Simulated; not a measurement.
**BGeH₆P: inputs that go wrong**

Aim: try 3 inputs for BGeH₆P as typed, read how each ends, and find what has to change.

Method: the settings change from run to run; program: unnamed code, Gaussian basis.

## 1. The molecule

An earlier PBE0-D4 in a triple-zeta def2 set relaxation fixed the geometry.

SMILES `[BH2][GeH2][PH2]`, 9 atoms, charge 0, spin multiplicity 1.

Atoms are counted from 1 here; the program's logs count them from 0.

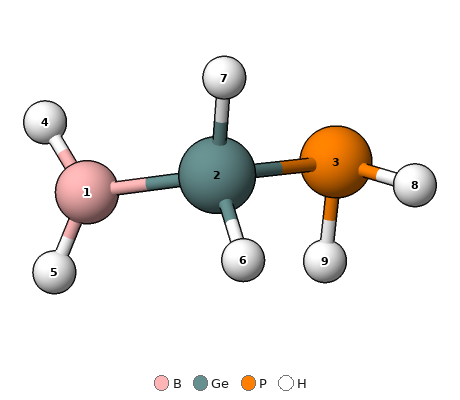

The geometry (boron pink, germanium teal, phosphorus orange, hydrogen white); atoms are numbered from 1 in the order of the file.

## 2. Try 1

Input file in.yaml:

```yaml
crystal:
  periodic: [false, false, false]
  atoms:
    - {symbol: B, position_ang: [-2.287795, 1.595208, -2.727099]}
    - {symbol: Ge, position_ang: [1.503297, 0.535201, -0.531978]}
    - {symbol: P, position_ang: [0.182144, -3.465499, 2.446963]}
    - {symbol: H, position_ang: [-3.009519, 0.238745, -4.857530]}
    - {symbol: H, position_ang: [-3.891857, 3.466392, -1.817084]}
    - {symbol: H, position_ang: [2.782935, 3.034288, 1.365098]}
    - {symbol: H, position_ang: [3.962183, -0.644426, -2.543344]}
    - {symbol: H, position_ang: [2.640358, -3.099491, 4.341688]}
    - {symbol: H, position_ang: [-1.687048, -1.762281, 4.286105]}
basis:
  gaussian: {orbitals: 6-31G}
total_charge: 1
magnetization: {spin_polarized: true, initial_magnetization: 1}
hamiltonian: {xc: {name: HF}}
correlation: {method: ccsd_t, electrons: all}
```

On the command line:

```console
$ dft run in.yaml --threads 2 --pin off --events-out ev --progress --plain --max-ram 4352MiB
```

Output:

```text
Functional definition: HF
  name "HF"
  cite "Fock, Z. Phys. 61, 126 (1930) doi:10.1007/BF01340294"
  parent pbe
  exchange = exact_x
  correlation = 0
716 factors; integrals over basis functions are off by at most 4.9e-4 eV
mean field evaluation 1: about -66446.8245 eV, gradient 2.5e1 eV
mean field evaluation 2: about -66446.8367 eV, gradient 2.5e1 eV
mean field evaluation 4: about -66456.4022 eV, gradient 1.4e1 eV
mean field evaluation 8: about -66466.5887 eV, gradient 8.2e0 eV
mean field evaluation 16: about -66474.1690 eV, gradient 1.5e-1 eV
mean field evaluation 32: about -66474.3143 eV, gradient 9.1e-3 eV
mean field evaluation 64: about -66475.5351 eV, gradient 4.8e-1 eV
mean field evaluation 96: about -66475.6157 eV, gradient 3.5e-2 eV
mean field evaluation 128: about -66470.2240 eV, gradient 3.5e-2 eV
mean field evaluation 160: about -66470.4229 eV, gradient 1.2e0 eV
mean field evaluation 192: about -66475.0807 eV, gradient 5.4e0 eV
mean field evaluation 224: about -66475.6048 eV, gradient 1.8e0 eV
mean field evaluation 256: about -66475.5922 eV, gradient 3.9e-1 eV
mean field evaluation 288: about -66475.3412 eV, gradient 1.8e-1 eV
mean field evaluation 320: about -66475.6054 eV, gradient 6.9e-2 eV
mean field evaluation 352: about -66475.3801 eV, gradient 2.4e-1 eV
mean field evaluation 384: about -66475.6209 eV, gradient 4.6e-8 eV
mean field evaluation 416: about -66466.3096 eV, gradient 1.3e1 eV
mean field evaluation 448: about -66468.8591 eV, gradient 2.0e0 eV
mean field evaluation 480: about -66475.1804 eV, gradient 2.5e0 eV
mean field evaluation 512: about -66475.0879 eV, gradient 1.9e-1 eV
mean field evaluation 544: about -66475.0955 eV, gradient 6.0e-2 eV
mean field evaluation 576: about -66475.0821 eV, gradient 6.1e-4 eV
mean field evaluation 608: about -66475.2939 eV, gradient 1.9e-2 eV
mean field evaluation 640: about -66475.6055 eV, gradient 3.4e-3 eV
mean field evaluation 672: about -66475.2670 eV, gradient 3.5e-3 eV
mean field evaluation 704: about -66475.5816 eV, gradient 2.0e-1 eV
mean field evaluation 736: about -66475.5222 eV, gradient 4.3e-1 eV
mean field evaluation 768: about -66475.5359 eV, gradient 1.6e-1 eV
mean field evaluation 800: about -66475.5913 eV, gradient 6.4e-3 eV
mean field evaluation 832: about -66475.5143 eV, gradient 5.3e-3 eV
mean field evaluation 864: about -66475.4648 eV, gradient 1.2e-1 eV
mean field evaluation 896: about -66475.4458 eV, gradient 8.3e-2 eV
mean field evaluation 928: about -66475.2933 eV, gradient 4.0e-2 eV
mean field evaluation 960: about -66475.4400 eV, gradient 2.0e-1 eV
mean field evaluation 992: about -66475.4139 eV, gradient 7.1e-1 eV
mean field evaluation 1024: about -66475.6208 eV, gradient 2.5e-3 eV
mean field evaluation 1056: about -66475.2708 eV, gradient 3.4e-2 eV
mean field evaluation 1088: about -66475.3344 eV, gradient 2.7e-1 eV
mean field evaluation 1120: about -66475.3279 eV, gradient 3.1e-1 eV
mean field evaluation 1152: about -66475.3480 eV, gradient 5.8e-1 eV
mean field evaluation 1184: about -66475.5636 eV, gradient 7.0e-2 eV
Error: SIGTERM received: run cancelled behind 1184 evaluations of the mean field
```

It took 91 s on 2 threads of Intel Xeon Platinum 8259CL at 2.50GHz, shared host.

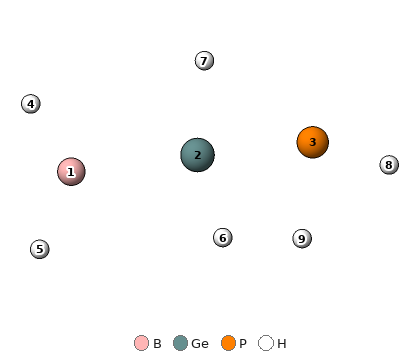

The geometry of this input.

What is wrong: Time ran out. The geometry is stretched to more than twice its size. The shortest distance is 2.63 Å (B1–H4), against 1.19 Å in the relaxed molecule. It also asks for charge 1 and multiplicity 2, another species or state than the molecule above. To mend it, use the relaxed coordinates, and set charge and spin to those of the species named.

## 3. Try 2

Input file in.yaml:

```yaml
crystal:
  periodic: [true, true, true]
  atoms:
    - {symbol: B, position_ang: [-1.071129, 0.700041, -1.187857]}
    - {symbol: Ge, position_ang: [0.661897, 0.209419, -0.230898]}
    - {symbol: P, position_ang: [0.175728, -1.581508, 1.158508]}
    - {symbol: H, position_ang: [-1.412680, 0.110391, -2.123220]}
    - {symbol: H, position_ang: [-1.767998, 1.482859, -0.805839]}
    - {symbol: H, position_ang: [1.343103, 1.395191, 0.594421]}
    - {symbol: H, position_ang: [1.769905, -0.394771, -1.260247]}
    - {symbol: H, position_ang: [1.122314, -1.372836, 1.875890]}
    - {symbol: H, position_ang: [-0.881240, -0.766601, 1.726113]}
basis:
  gaussian: {orbitals: cc-pVTZ, final_grid: {core_spheres: 20, valence_spheres: 16, degree: 47}}
magnetization: {spin_polarized: true, initial_magnetization: 2}
hamiltonian: {xc: {name: B97}}
```

Same command.

Output:

```text
Error: YAML parse error: error: line 2 column 3: crystal: missing field `lattice` (a structure is typed as `lattice` and `atoms`, a molecule's as `atoms` in Å alone, or read from a run's directory, `checkpoint`)
 --> <input>:2:3
  |
1 | crystal:
2 |   periodic: [true, true, true]
  |   ^ crystal: missing field `lattice` (a structure is typed as `lattice` and `atoms`, a molecule's as `atoms` in Å alone, or read from a run's directory, `checkpoint`)
3 |   atoms:
4 |     - {symbol: B, position_ang: [-1.071129, 0.700041, -1.187857]}
  |
```

Wall time 0.05 s (2 threads of Intel Xeon Platinum 8259CL at 2.50GHz, shared host).

Diagnosis: Refused before any calculation. The molecule is marked periodic without a cell. It also asks for charge 0 and multiplicity 3, another species or state than the molecule above. Its coordinates are also moved off the relaxed structure. To mend it, set periodic to false, or give a lattice, and set charge and spin to those of the species named.

## 4. Try 3

Input file in.yaml:

```yaml
crystal:
  periodic: [false, false, false]
  atoms:
    - {symbol: B, position_ang: [-0.623944, 0.435057, -0.867713]}
    - {symbol: Ge, position_ang: [0.409990, 0.170291, -0.169266]}
    - {symbol: P, position_ang: [0.057955, -1.102659, 0.778579]}
    - {symbol: H, position_ang: [-0.820778, 0.075964, -1.324781]}
    - {symbol: H, position_ang: [-1.238318, 0.945380, -0.495568]}
    - {symbol: H, position_ang: [0.885479, 0.965455, 0.372300]}
    - {symbol: H, position_ang: [1.260695, -0.175753, -0.693639]}
    - {symbol: H, position_ang: [0.720098, -0.845316, 1.381446]}
    - {symbol: H, position_ang: [-0.536788, -0.480622, 1.168938]}
basis:
  gaussian: {orbitals: ANO-RCC-VTZP, nuclear_model: gaussian}
magnetization: {spin_polarized: true, initial_magnetization: 0}
hamiltonian: {xc: {name: revPBE0}}
output: {forces: true}
```

The command is unchanged.

Output:

```text
Functional definition: revPBE0
  name "revPBE0"
  cite "Zhang & Yang, Phys. Rev. Lett. 80, 890 (1998) doi:10.1103/PhysRevLett.80.890"
  cite "Adamo & Barone, J. Chem. Phys. 110, 6158 (1999) doi:10.1063/1.478522"
  cite "Perdew, Burke & Ernzerhof, Phys. Rev. Lett. 77, 3865 (1996) doi:10.1103/PhysRevLett.77.3865"
  parameter a = 0.25
  parameter kappa = 1.245
  parameter beta = 0.06672455060314922
  exchange = (1 - a)*pbe_x(kappa = kappa, mu = beta*pi^2/3) + a*exact_x
  correlation = pbe_c(beta = beta)
1510 factors; their error is unknown
mean field evaluation 1: about -67122.6993 eV, gradient 5.3e1 eV
mean field evaluation 2: about -67119.3501 eV, gradient 5.8e1 eV
mean field evaluation 4: about -67134.2835 eV, gradient 5.5e0 eV
mean field evaluation 8: about -67134.3367 eV, gradient 1.2e-1 eV
mean field evaluation 16: about -67134.6146 eV, gradient 9.6e-5 eV
mean field -67134.61462849 eV, -2467.1515821207 hartree, gradient 2.5e-5 eV, S^2 0.000000; 0 other end points of the search recorded, 0 dependent functions left out
the calculation of the forces begins
reference -67134.61469823 eV, -2467.1515846838 hartree; 29, 29 occupied and 162, 162 virtual orbitals, 1510 factors
Total energy: -67134.61469823 eV, -2467.1515846838 hartree
Relativity: scalar
Atom 0 at    -0.623944     0.435057    -0.867713 Å, force    -9.270190    45.684318    21.471338 eV/Å
Atom 1 at     0.409990     0.170291    -0.169266 Å, force    23.912645     7.536446     7.725119 eV/Å
Atom 2 at     0.057955    -1.102659     0.778579 Å, force   -12.795128   -57.633411   -18.574019 eV/Å
Atom 3 at    -0.820778     0.075964    -1.324781 Å, force   -25.779994   -44.549624   -57.964310 eV/Å
Atom 4 at    -1.238318     0.945380    -0.495568 Å, force   -11.926643     9.672790     5.954962 eV/Å
Atom 5 at     0.885479     0.965455     0.372300 Å, force    10.677679    18.179449    13.372332 eV/Å
Atom 6 at     1.260695    -0.175753    -0.693639 Å, force    21.641868    -9.063675   -13.300716 eV/Å
Atom 7 at     0.720098    -0.845316     1.381446 Å, force    27.349486     9.099573    24.839322 eV/Å
Atom 8 at    -0.536788    -0.480622     1.168938 Å, force   -23.809723    21.074135    16.475973 eV/Å
Dipole moment:     0.059152     0.102855     0.142456 e Å
```

Run time: 30 s. Hardware: 2 threads of Intel Xeon Platinum 8259CL at 2.50GHz, shared host; peak memory 0.83 GiB.

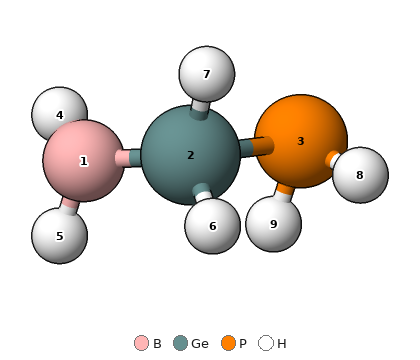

The geometry of this input.

Diagnosis: It ended without an error, which proves nothing about the input. The geometry is squeezed well below its size. The shortest distance is 0.61 Å (B1–H4), against 1.19 Å in the relaxed molecule. Its energy is no property of the relaxed molecule. Cure: use the relaxed coordinates.

## 5. Summary

```csv
try,level,ended,cause,time
1,CCSD(T)/6-31G,timeout,the geometry is stretched to more than twice its size,91 s
2,B97/cc-pVTZ,refused,the molecule is marked periodic without a cell,0.05 s
3,revPBE0/ANO-RCC-VTZP,converged,the geometry is squeezed well below its size,30 s
```

**Reading.** 1 timeout, 1 refused, 1 converged. A refusal costs next to no computing time. The dangerous case is the input that converges on a wrong geometry, charge, spin, basis or grid: often only a look at the input shows it.
